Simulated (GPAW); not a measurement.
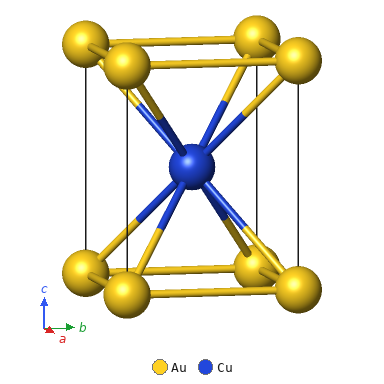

System: CuAu, space group P4/mmm (No. 123). The picture shows the conventional cell.

The given structure:
```
Au Cu
1.0
     2.81075    0.00000    0.00000
     0.00000    2.81075    0.00000
     0.00000    0.00000    3.68500
Au Cu
1 1
Cartesian
  0.0000 0.0000 0.0000
  1.4054 1.4054 1.8425
```

How it was computed, with GPAW 26.7.0: PAW DFT in plane waves, on a grid or in atomic orbitals, no spin polarisation; energies at scaled volumes of the given cell, shape and fractions fixed, counted from the fit's minimum, third-order Birch-Murnaghan fit. Level: r2SCAN.

- k mesh: 9×9×7
- occupations: Fermi–Dirac
- smearing width: 0.05 eV
- potentials: GPAW PAW data sets (gpaw data 1.2.1)
- wave cutoff: 600 eV
- program settings: basis pw

Describe the result: the energy and pressure against volume. The volume takes the values 13.68, 13.97, 14.27, 14.56, 14.85, 15.14, 15.43 Å³/atom.

A third-order Birch–Murnaghan fit gives V0 = 14.76 Å³/atom, B0 = 157 GPa and B′ = 5.8. The energy is 45.69 meV/atom at volume 13.68 Å³/atom and 13.57 meV/atom at 15.43 Å³/atom; the lowest computed point is at volume 14.85 Å³/atom (0.32 meV/atom), in a single well. The pressure falls from 14.67 GPa at volume 13.68 Å³/atom to −6.34 GPa at 15.43 Å³/atom, and changes sign near 14.75 Å³/atom.

| volume (Å³/atom) | energy (meV/atom) | pressure (GPa) |
| --- | --- | --- |
| 13.68 | 45.69 | 14.67 |
| 13.97 | 23.15 | 9.92 |
| 14.27 | 8.72 | 5.75 |
| 14.56 | 1.41 | 2.09 |
| 14.85 | 0.32 | −1.10 |
| 15.14 | 4.46 | −3.89 |
| 15.43 | 13.57 | −6.34 |

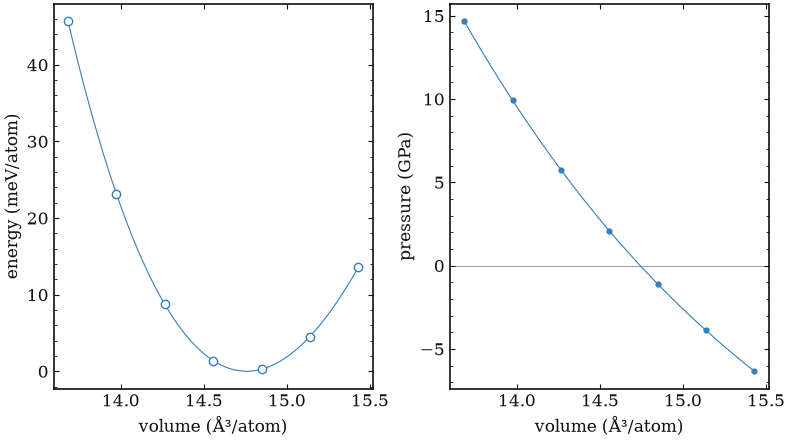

Note: the fit and the printed pressures don't fully agree, or the minimum lies near the end of the range; spin-orbit coupling left out, heavy elements; shape and atomic fractions are frozen while scaling, which makes layered, chain and framework solids too stiff.

Time and hardware: the r2SCAN equation of state behind this (2 atoms in its input) needed 2.9 min (wall time) on 4 MPI ranks of Arm Neoverse V1. The host was shared with other jobs, which can slow a run.
